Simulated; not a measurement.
**Preparing LaOF (P4/nmm) as a host crystal**

Aim: the runs on the perfect crystal LaOF (P4/nmm) that a defect calculation needs first.

Calculated with an electronic-structure code; plane-wave PAW DFT, r2SCAN; relaxation of the host's cell and atoms, in the first sound run; inputs show where later runs differ.

**1. The starting structure**

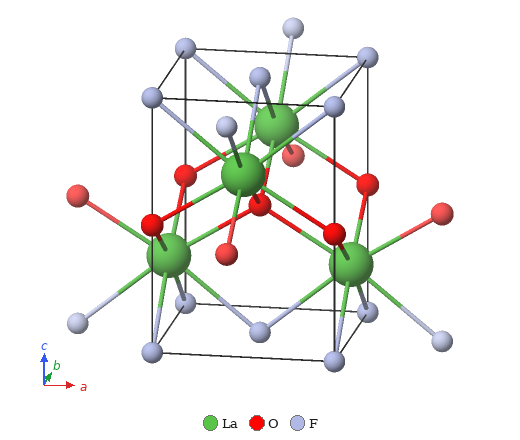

The cell as given, slightly off an axis (lanthanum green, oxygen red, fluorine light blue). Some periodic images of atoms are drawn too.

**2. Host cell relaxation**

Cell and atoms are relaxed together, until forces and stress fall under their thresholds.

Input file cell/input.yaml:

```yaml
crystal:
  lattice:
    - [4.0692441, 0.0, 0.0]
    - [0.0, 4.0692441, 0.0]
    - [0.0, 0.0, 5.8139215]
  atoms:
    - { symbol: La, position: [0.5, 0.0, 0.71570579] }
    - { symbol: La, position: [0.0, 0.5, 0.28429421] }
    - { symbol: O, position: [0.0, 0.0, 0.5] }
    - { symbol: O, position: [0.5, 0.5, 0.5] }
    - { symbol: F, position: [0.5, 0.5, 0.0] }
    - { symbol: F, position: [0.0, 0.0, 0.0] }
basis:
  ecutwfc: 500
  xc_grid: 2
hamiltonian:
  xc: r2scan
kpoints:
  mp_grid: { grid: [7, 7, 5] }
scf:
  occupations: { method: fixed }
  max_iter: 100
relax:
  f_tol: 0.005
  max_steps: 60
  cell: {}
output:
  forces: true
  stress: true
checkpoint:
  write: "../cell.run"
  compress: false
  write_wavefunctions: false
  write_every: 100000
```

On the command line:

```console
> dft run input.yaml --threads 4 --pin off --max-ram 13189MiB --backend cpu --events-out ev --progress --plain --runs-dir out
```

Numbers of over 12 decimals in the logs are rounded to 6 here.

Log:

```text
[... repeated set-up lines and file paths are left out, and long positions are rounded to six places ...]
Engine: dft, aarch64-unknown-linux-gnu
Pseudopotentials: kind: paw
Pseudopotential: La, paw, valence charge 11, recommended cutoff 500 eV (meta_gga), La.paw
Pseudopotential: O, paw, valence charge 6, recommended cutoff 500 eV (meta_gga), O.paw
Pseudopotential: F, paw, valence charge 7, recommended cutoff 500 eV (meta_gga), F.paw
Functional definition: r2SCAN
  parameter k0 = 0.174
  parameter k1 = 0.065
  parameter a1 = 4.9479
  exchange = r2scan_x(k0 = k0, k1 = k1, a1 = a1)
  correlation = r2scan_c
Crystal: 6 atoms, lattice volume = 96.271 Å³
Basis set: ecut = 500 eV, 2477 PW (Γ), exchange–correlation on 60×60×90 points (8 copies of the dense FFT grid, shifted against one another)
Bands: 30, of which v1, the nominal top of the filled ones, is band 24 counted from 1 (23 counted from 0)
Symmetry: 16 space group operations
Space group: P4/nmm (ITA 129), of the structure as read, at distance tolerance 4.6e-5 Å
k-points: 30 of 245
Non-local potential: La, projectors of the file, l = 0: 3, l = 1: 2, l = 2: 2, l = 3: 3
Non-local potential: O, projectors of the file, l = 0: 2, l = 1: 2, l = 2: 1
Non-local potential: F, projectors of the file, l = 0: 2, l = 1: 2, l = 2: 1
PAW form: soft (Blöchl's): semilocal exchange-correlation on the pseudo side does not see the compensation charge
PAW frozen core: La, regenerated for the run's functional (the file was generated under x = pbe(κ = 0.804, μ = 0.219515), c = pbe(β = 0.066725))
PAW frozen core: O, regenerated for the run's functional (the file was generated under x = pbe(κ = 0.804, μ = 0.219515), c = pbe(β = 0.066725))
PAW frozen core: F, regenerated for the run's functional (the file was generated under x = pbe(κ = 0.804, μ = 0.219515), c = pbe(β = 0.066725))
PAW one-centre angular grid: La, 974 points (default); XC on 160 Gauss nodes
PAW one-centre angular grid: O, 302 points (default); XC on 160 Gauss nodes
PAW one-centre angular grid: F, 302 points (default); XC on 160 Gauss nodes
Initial density: superposition of atomic densities (neutral atoms: chi_scale 0, normalization atom), corrected by the library's trained network
Initial wavefunctions: pseudopotential atomic-orbital guess
Functional: x = r2scan, c = r2scan; τ floored in thin density (d = 2e-4 eV/Å³)
SCF iter   1: F=—  HF=-15299.845726 eV  |F-HF|=—  |Δ(HF+E_count)|=         —  Δρ=1.27e-2  dr2=1.91e-1  dr2_τ=2.08e-1  ethr=1.77e-3  ⟨swp⟩=6.3  Hψ=3591  notcnv=0  defer=90
preconditioner: auto → Resta (q_TF=auto, 2.429 Å⁻¹)  ε∞=3.9  [insulator: Δε(μ)=5.415 eV  Ē_g=14.865 eV  n_scr=20 (ndim 8)  ℏωp=25.1 eV  f_vac=0.076  ε∞_Penn≈3.9]
SCF iter   2: F=—  HF=-15299.982771 eV  |F-HF|=—  |Δ(HF+E_count)|=   1.37e-1  Δρ=5.66e-3  dr2=1.60e-2  dr2_τ=5.30e-3  ethr=3.97e-4  ⟨swp⟩=4.6  Hψ=2037  notcnv=0  defer=112
SCF iter   3: F=—  HF=-15299.979602 eV  |F-HF|=—  |Δ(HF+E_count)|=   3.17e-3  Δρ=2.13e-3  dr2=3.34e-3  dr2_τ=3.46e-4  ethr=3.33e-5  ⟨swp⟩=4.7  Hψ=1787  notcnv=0  defer=90
automatic band count: iteration 3 solves 29 bands in place of 30: the levels show a gap, and the empty bands left out lie too high to hold charge; the band table lists the bands solved (type scf.n_extra_bands for more)
SCF iter   4: F=—  HF=-15299.979046 eV  |F-HF|=—  |Δ(HF+E_count)|=   5.56e-4  Δρ=5.79e-4  dr2=2.03e-4  dr2_τ=3.71e-5  ethr=6.96e-6  ⟨swp⟩=4.8  Hψ=1780  notcnv=0  defer=90
SCF iter   5: F=—  HF=-15299.979074 eV  |F-HF|=—  |Δ(HF+E_count)|=   2.81e-5  Δρ=2.84e-4  dr2=4.81e-5  dr2_τ=6.46e-6  ethr=4.23e-7  ⟨swp⟩=2.5  Hψ=1542  notcnv=0  defer=90
SCF iter   6: F=—  HF=-15299.979074 eV  |F-HF|=—  |Δ(HF+E_count)|=   5.43e-7  Δρ=5.75e-5  dr2=2.84e-6  dr2_τ=2.31e-7  ethr=1.00e-7  ⟨swp⟩=2.0  Hψ=1564  notcnv=0  defer=89
SCF iter   7: F=—  HF=-15299.979075 eV  |F-HF|=—  |Δ(HF+E_count)|=   1.01e-6  Δρ=4.09e-5  dr2=1.72e-6  dr2_τ=9.89e-8  ethr=5.91e-9  ⟨swp⟩=2.0  Hψ=1570  notcnv=0  defer=89
SCF iter   8: F=—  HF=-15299.979074 eV  |F-HF|=—  |Δ(HF+E_count)|=   2.75e-7  Δρ=1.42e-5  dr2=2.05e-7  dr2_τ=4.00e-9  ethr=3.59e-9  ⟨swp⟩=2.7  Hψ=1401  notcnv=0  defer=89
SCF iter   9: F=-15299.979074 eV  HF=-15299.979074 eV  |F-HF|=3.29e-9  |Δ(HF+E_count)|=   4.08e-8  Δρ=2.30e-6  dr2=4.69e-9  dr2_τ=1.58e-10  ethr=2.08e-10  ⟨swp⟩=4.0  Hψ=3124  notcnv=0
SCF 1 converged in 9 iterations: F = -15299.979074 eV  dr2 = 4.69e-9
  greatest PAW one-centre occupation: 0.968 electrons in one spin orbital (limit 2), on the La atom at site 1 (counted from 0), in its partial waves of l = 0
relax step   1: F+E_penalty+E_count = -15299.97907441 eV  Δ(F+E_penalty+E_count) = +0.000e0 eV  max|allowed force component| = 2.953e-2 eV/Å  Δτ_max = 0.0000 Å  P = +0.681 GPa  Ω = 96.271 Å³  (9 SCF iters, dr2 threshold 1.00e-7 eV, accepted)
[... the SCF cycles and remarks between the steps are left out from here to the last step ...]
relax step   2: F+E_penalty+E_count = -15299.97782764 eV  Δ(F+E_penalty+E_count) = +1.247e-3 eV  max|allowed force component| = 2.452e-2 eV/Å  Δτ_max = 0.0021 Å  P = -0.809 GPa  Ω = 97.493 Å³  energy of the carried Pulay correction = -6.784e-4 eV  (5 SCF iters, dr2 threshold 6.00e-7 eV, rejected (line search))
relax step   3: F+E_penalty+E_count = -15299.97989312 eV  Δ(F+E_penalty+E_count) = -8.187e-4 eV  max|allowed force component| = 1.611e-3 eV/Å  Δτ_max = 0.0007 Å  P = -0.009 GPa  Ω = 96.820 Å³  energy of the carried Pulay correction = -3.064e-4 eV  (9 SCF iters, accepted)
Initial wavefunctions: pseudopotential atomic-orbital guess (no wavefunctions were taken with the density)
iter 1 solved again at ethr=6.53e-9 eV; its pass at ethr=3.10e-3 eV (dr2=3.13e-6 eV) is discarded
SCF iter   1: F=—  HF=-15299.980199 eV  |F-HF|=—  |Δ(HF+E_count)|=         —  Δρ=1.94e-5  dr2=3.61e-8  dr2_τ=1.31e-7  ethr=6.53e-9  ⟨swp⟩=4.4  Hψ=6884  notcnv=0  defer=120
SCF iter   2: F=—  HF=-15299.980199 eV  |F-HF|=—  |Δ(HF+E_count)|=   8.72e-8  Δρ=9.90e-6  dr2=1.14e-8  dr2_τ=1.53e-8  ethr=7.53e-11  ⟨swp⟩=2.0  Hψ=1435  notcnv=0  defer=120
SCF iter   3: F=—  HF=-15299.980199 eV  |F-HF|=—  |Δ(HF+E_count)|=   2.15e-8  Δρ=2.92e-6  dr2=3.40e-9  dr2_τ=9.28e-10  ethr=2.38e-11  ⟨swp⟩=2.0  Hψ=1513  notcnv=0  defer=120
SCF iter   4: F=-15299.980199 eV  HF=-15299.980199 eV  |F-HF|=1.46e-11  |Δ(HF+E_count)|=  2.62e-10  Δρ=3.36e-7  dr2=5.39e-11  dr2_τ=9.78e-12  ethr=1.00e-12  ⟨swp⟩=4.0  Hψ=4252  notcnv=0
SCF 4 converged in 4 iterations: F = -15299.980199 eV  dr2 = 5.39e-11
relax step   4: F+E_penalty+E_count = -15299.98019910 eV  Δ(F+E_penalty+E_count) = -3.060e-4 eV  max|allowed force component| = 1.550e-3 eV/Å  Δτ_max = 0.0000 Å  P = -0.013 GPa  Ω = 96.820 Å³  stress off target by 1.71e-2 GPa  SCF on the basis re-selected at this cell (its energy is not comparable with the rows above)  (4 SCF iters)
basis re-selected at this cell: Δ(F+E_penalty+E_count) = -3.060e-4 eV, ΔP = -0.004 GPa vs the last step (what re-selecting the basis moved, of the pressure what is left beyond the Pulay correction that the steps carried, after the strain that the cell walked [...]
SCF converged after 4 iterations
Free energy (F): -15299.980199 eV
Harris-Foulkes:  -15299.980199 eV  (|F-HF|=1.46e-11)
Internal energy: -15299.980199 eV  (E = F + TS)
E sigma→0 (E₀):  -15299.980199 eV
Fermi energy:    7.768830 eV
--- Per-component energies (eV) ---
  E_band       = -128.167954
  E_kinetic    = 1155.921882
  E_local      = -2477.479913  (includes V_loc(G=0)·N_el)
  E_nonlocal   = 429.599211
  E_hartree    = 913.139225
  E_xc         = -573.637426
  E_vxc        = -770.304894  (∫ρ·V_xc dr)
  E_paw        = -11602.108108  (= ΣΔE_a)
  E_vpaw       = -339.523463  (= ΣTr[D̂ρ^β])
  E_aug_tail   = 0.003919  (compensation charges beyond the density's cutoff)
  E_vtau       = 47.336581  (kinetic-family band-sum trace: ∫τ·v_τ [+ j·A + Jᵃ·Aᵃ] dr)
  E_ewald      = -3145.429349
  E_core_change = 0.010360  (= ΣΔE_core)
  E_smearing   = -0.000000  (= −TS)
  E_closure    = 0.000000  (closes the sum)
  Σ components = -15299.980199   (vs F -15299.980199, Δ=0.00e0)
--- Forces (eV/Å), atoms counted from 1 ---
  atom   1  La     0.00000000     0.00000000    -0.00154973
  atom   2  La     0.00000000     0.00000000     0.00154973
  atom   3  O      0.00000000     0.00000000     0.00000000
  atom   4  O      0.00000000     0.00000000    -0.00000000
  atom   5  F      0.00000000     0.00000000    -0.00000000
  atom   6  F      0.00000000     0.00000000     0.00000000
  max |Σ_I F_I| component: 0.00e0 eV/Å
--- Stress (GPa, compression-positive) ---
       -0.017092       0.000000       0.000000
        0.000000      -0.017092       0.000000
        0.000000       0.000000      -0.003586
  P = ⅓ Tr σ = -0.0126 GPa (-0.126 kbar)
--- Relaxed structure (3 steps of the walk, 2 accepted, 1 SCFs on fresh bases) ---
  F+E_penalty+E_count = -15299.98019910 eV   max|allowed force component| = 1.550e-3 eV/Å   (the final SCF, on the basis selected at the relaxed cell)
  cell:  # Å, volume = 96.8200 Å³
    - [4.076810, 0, 0.0]
    - [0, 4.076810, 0.0]
    - [0.0, 0.0, 5.825377]
  atoms:
    - { symbol: La, position: [0.5, 0, 0.715586] }
    - { symbol: La, position: [0, 0.5, 0.284414] }
    - { symbol: O, position: [0, 0, 0.5] }
    - { symbol: O, position: [0.5, 0.5, 0.5] }
    - { symbol: F, position: [0.5, 0.5, 0] }
    - { symbol: F, position: [0, 0, 0] }
```

It took 13 s on 4 threads of Arm Neoverse V1, shared host; peak memory 0.53 GiB.

Step by step:

```csv
step,energy less that of the first step (eV),largest force component (eV/Å),pressure (GPa),volume (Å³)
1,0.0000,0.0295,0.68,96.27
2,0.0012,0.0245,-0.81,97.49
3,-0.0008,0.0016,-0.01,96.82
4*,-0.0011,0.0015,-0.01,96.82
```

Relaxation steps marked * repeat the geometry before them on a plane-wave basis chosen anew for their cell, so energy and pressure can jump there. Relaxation step 2 was tried and not accepted.

The run keeps the 16 symmetry operations that it works with, so distortions that break them were not tested.

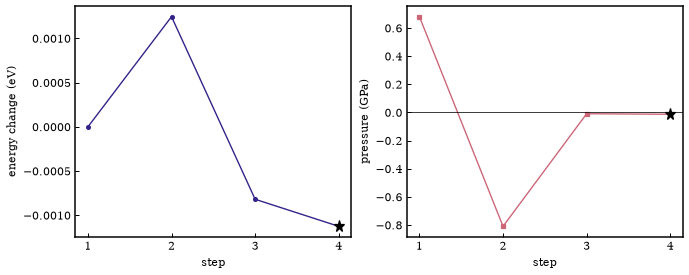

Energy and pressure along the relaxation. Stars mark steps on a basis chosen anew.

```csv
"conventional cell, symmetrised",before,after,change
a (Å),4.069,4.077,+0.2 %
b (Å),4.069,4.077,+0.2 %
c (Å),5.814,5.825,+0.2 %
volume (Å³/atom),16.05,16.14,+0.6 %
```

Final coordinates:

```xyz
6
Lattice="4.0768 0.0000 0.0000 0.0000 4.0768 0.0000 0.0000 0.0000 5.8254" Properties=species:S:1:pos:R:3 pbc="T T T"
La    2.0384    0.0000    4.1686
La    0.0000    2.0384    1.6568
O     0.0000    0.0000    2.9127
O     2.0384    2.0384    2.9127
F     2.0384    2.0384    0.0000
F     0.0000    0.0000    0.0000
```

Numbers from this step:

| Property | Result |
| --- | --- |
| pressure | -0.01259 GPa |

The cell grew by 0.6 % in volume.

**3. Dielectric tensors of the host**

The response to a uniform electric field gives the electronic dielectric tensor.

This step: plane-wave PAW DFPT, PBEsol; dielectric tensors, Born charges and zone-centre modes of the host.

Input file eps/input.yaml:

```yaml
crystal:
  lattice:
    - [4.0768104125, 0.0, 0.0]
    - [0.0, 4.0768104125, 0.0]
    - [0.0, 0.0, 5.8253767652]
  atoms:
    - { symbol: La, position: [0.5, 0.0, 0.715585815] }
    - { symbol: La, position: [0.0, 0.5, 0.284414185] }
    - { symbol: O, position: [0.0, 0.0, 0.5] }
    - { symbol: O, position: [0.5, 0.5, 0.5] }
    - { symbol: F, position: [0.5, 0.5, 0.0] }
    - { symbol: F, position: [0.0, 0.0, 0.0] }
basis:
  ecutwfc: 420
hamiltonian:
  xc: pbesol
kpoints:
  mp_grid: { grid: [6, 6, 4] }
scf:
  occupations: { method: fixed }
  max_iter: 100
phonons:
  method: dfpt
  dielectric: true
  rigid_motions: translations
```

Log:

```text
[...]
Crystal: 6 atoms, lattice volume = 96.820 Å³
Basis set: ecut = 420 eV, 1891 PW (Γ), exchange–correlation on 60×60×80 points (8 copies of the dense FFT grid, shifted against one another)
Bands: 30, of which v1, the nominal top of the filled ones, is band 24 counted from 1 (23 counted from 0)
Symmetry: 16 space group operations
k-points: 56 of 144 (irreducible under 2 space group operations, time reversal used)
[...]
SCF iter   1: F=—  HF=-15057.749514 eV  |F-HF|=—  |Δ(HF+E_count)|=         —  Δρ=1.53e-2  dr2=1.78e-1  ethr=1.77e-3  ⟨swp⟩=5.6  Hψ=6603  notcnv=0  defer=177
[...]
SCF iter   9: F=-15057.709068 eV  HF=-15057.709068 eV  |F-HF|=1.49e-10  |Δ(HF+E_count)|=   9.84e-9  Δρ=2.40e-7  dr2=5.75e-11  ethr=1.00e-12  ⟨swp⟩=15.1  Hψ=13188  notcnv=0
SCF 1 converged in 9 iterations: F = -15057.709068 eV  dr2 = 5.75e-11
[...]
DFPT response loops at Γ: preconditioner auto → none (the input reference at scf.mixing.eps_inf says where Resta's filter doesn't serve); β = 0.50; Broyden in place of MSR1
SCF converged after 9 iterations
Free energy (F): -15057.709068 eV
[...]
Internal energy: -15057.709068 eV  (E = F + TS)
E sigma→0 (E₀):  -15057.709068 eV
Fermi energy:    7.881825 eV
[...]
--- Band table (eV; the first three rows and the last of 56) ---
[...]
[... further k-points left out ...]
--- Phonons (Γ-DFPT): 6 representative perturbations + reference, on 56 of 144 k-points (Σ response iterations 21) ---
  k mesh reduced under 2 symmetry operations, with k and −k counted as one. Each operation leaves every solved perturbation unchanged. A smaller set is not considered because the run solves the response to a homogeneous field
  ASR residual: 1.537e-4 → 0.000e0 eV/Å²; symmetrization residual: 2.190e-6 eV/Å²
  ASR residual per site (eV/Å²): 5.39e-5 5.39e-5 5.80e-5 5.80e-5 1.54e-4 1.54e-4
  Γ frequencies (cm⁻¹): 0.00 0.00 0.00 116.81 116.81 142.18 142.18 147.58 205.00 216.41 246.83 246.83 274.21 274.21 337.76 414.02 414.02 473.33
  ε∞ (high-frequency dielectric tensor):
        3.775677    -0.000000     0.000000
        0.000000     3.775677     0.000000
        0.000000     0.000000     3.334415
  ε⁰ (static dielectric tensor: ions relaxed, cell fixed):
       17.985343     0.000000     0.000000
        0.000000    17.985343    -0.000000
        0.000000    -0.000000    12.959417
  ε⁰ − ε∞ (ionic part):
       14.209666     0.000000     0.000000
        0.000000    14.209666    -0.000000
        0.000000    -0.000000     9.625002
  softest optical mode at Γ: 116.81 cm⁻¹; the repairs (sum rule, projections) moved no ω² at Γ by more than (1.69 cm⁻¹)²
  Born effective charges Z* (e; rows j = field, columns β = displacement):
    site 0:
         4.14823    0.00000    0.00000
         0.00000    4.14823    0.00000
        -0.00000   -0.00000    3.59809
    site 1:
         4.14823    0.00000   -0.00000
         0.00000    4.14823    0.00000
         0.00000    0.00000    3.59809
    site 2:
        -2.84546   -0.00000   -0.00000
        -0.00000   -2.84546    0.00000
        -0.00000   -0.00000   -1.80373
    site 3:
        -2.84546   -0.00000   -0.00000
        -0.00000   -2.84546    0.00000
         0.00000   -0.00000   -1.80373
    site 4:
        -1.30277   -0.00000   -0.00000
         0.00000   -1.30277    0.00000
        -0.00000   -0.00000   -1.79436
    site 5:
        -1.30277   -0.00000   -0.00000
         0.00000   -1.30277    0.00000
        -0.00000   -0.00000   -1.79436
  Z* charge neutrality: 6.560e-6 e pre-enforcement
  k-mesh period / interband length: 23.3 Å / 1.05 Å = 22.09 at k = (0.0000, 0.0000, 0.0000), direct gap 5.163 eV — 14 or more, which is no proof of convergence
  optical modes at Γ without the LO–TO term, one row a degenerate level:
      ω (cm⁻¹)  modes    IR ((D/Å)²/amu)
        116.81      2             0.0000
        142.18      2            11.2611
        147.58      1             0.0000
        205.00      1            17.6358
        216.41      1             0.0000
        246.83      2             0.0000
        274.21      2            55.1171
        337.76      1             0.0000
        414.02      2             0.0000
        473.33      1             3.8675
  optical modes at Γ + LO–TO along q̂ = [1.0000, 0.0000, 0.0000]:
      ω (cm⁻¹)  modes    IR ((D/Å)²/amu)
        116.81      2             0.0000
        142.18      1             5.6305
        147.58      1             0.0000
[...]
optical modes at Γ + LO–TO along q̂ = [0.0000, 1.0000, 0.0000]:
      ω (cm⁻¹)  modes    IR ((D/Å)²/amu)
[...]
473.33      1             3.8675
        511.21      1            32.9282
  optical modes at Γ + LO–TO along q̂ = [0.0000, 0.0000, 1.0000]:
      ω (cm⁻¹)  modes    IR ((D/Å)²/amu)
        116.81      2             0.0000
        142.18      2            11.2611
        147.58      1             0.0000
        216.41      1             0.0000
        246.83      2             0.0000
        274.21      2            55.1171
        337.76      1             0.0000
        364.69      1             8.8209
        414.02      2             0.0000
        524.52      1            12.6823
```

The job ended after 60 s (4 threads; peak memory 1.1 GiB; 3.8 min of CPU time).

In the SCF lines HF is the Harris–Foulkes energy and dr2 the Hartree energy of the density residual, in eV; the loop may stop once dr2 is under the threshold and the program's other checks hold. Hψ counts applications of the Hamiltonian.

Electronic dielectric tensor:

```
3.78 0.00 0.00
0.00 3.78 0.00
0.00 0.00 3.33
```

Static dielectric tensor:

```
17.99  0.00  0.00
 0.00 17.99  0.00
 0.00  0.00 12.96
```

The principal values of the electronic dielectric tensor are 3.33, 3.78 and 3.78. The principal values of the static dielectric tensor are 12.96, 17.99 and 17.99.

**4. Primitive cell on a dense mesh**

A dense mesh gives the host's converged energy, against which the supercell's sampling is tested.

This step: plane-wave PAW DFT, r2SCAN; single point of the host's primitive cell on a dense mesh.

Input file dense/input.yaml:

```yaml
crystal:
  lattice:
    - [4.0768104125, 0.0, 0.0]
    - [0.0, 4.0768104125, 0.0]
    - [0.0, 0.0, 5.8253767652]
  atoms:
    - { symbol: La, position: [0.5, 0.0, 0.715585815] }
    - { symbol: La, position: [0.0, 0.5, 0.284414185] }
    - { symbol: O, position: [0.0, 0.0, 0.5] }
    - { symbol: O, position: [0.5, 0.5, 0.5] }
    - { symbol: F, position: [0.5, 0.5, 0.0] }
    - { symbol: F, position: [0.0, 0.0, 0.0] }
basis:
  ecutwfc: 500
  xc_grid: 2
hamiltonian:
  xc: r2scan
kpoints:
  mp_grid: { grid: [7, 7, 5] }
scf:
  occupations: { method: fermi_dirac, width: 0.01 }
  max_iter: 80
```

Log:

```text
[...]
Crystal: 6 atoms, lattice volume = 96.820 Å³
Basis set: ecut = 500 eV, 2477 PW (Γ), exchange–correlation on 60×60×90 points (8 copies of the dense FFT grid, shifted against one another)
Bands: 30, of which v1, the nominal top of the filled ones, is band 24 counted from 1 (23 counted from 0)
Symmetry: 16 space group operations
[...]
k-points: 30 of 245
[...]
SCF iter   1: F=—  HF=-15299.849440 eV  |F-HF|=—  |Δ(HF+E_count)|=         —  Δρ=1.27e-2  dr2=1.93e-1  dr2_τ=2.06e-1  ethr=1.77e-3  ⟨swp⟩=7.7  Hψ=4463  notcnv=0
[...]
SCF iter   9: F=-15299.980199 eV  HF=-15299.980199 eV  |F-HF|=3.77e-9  |Δ(HF+E_count)|=   4.29e-8  Δρ=2.45e-6  dr2=5.25e-9  dr2_τ=1.92e-10  ethr=2.08e-10  ⟨swp⟩=3.0  Hψ=2179  notcnv=0
SCF 1 converged in 9 iterations: F = -15299.980199 eV  dr2 = 5.25e-9
[...]
SCF converged after 9 iterations
Free energy (F): -15299.980199 eV
[...]
Internal energy: -15299.980199 eV  (E = F + TS)
E sigma→0 (E₀):  -15299.980199 eV
Fermi energy:    10.298586 eV
[...]
```

Wall time 3.6 s (4 threads); peak memory 0.49 GiB.

(Part 1 of 2 ends here.)

[Logs are printed without paths, hosts, clocks, repeated set-up lines and the standing remarks that a program may print on its own settings, such as how far it seeks lower states.]

[Hosts, paths, dates, database ids (printed as entryN), source tags and the programs' standing remarks are cut or masked in the printed files.]

[Runs of the host that timed out are not shown.]

[For some hosts the program warned that the k-mesh of the response run may be too coarse for force constants and the static dielectric constant; such warnings are not always shown.]
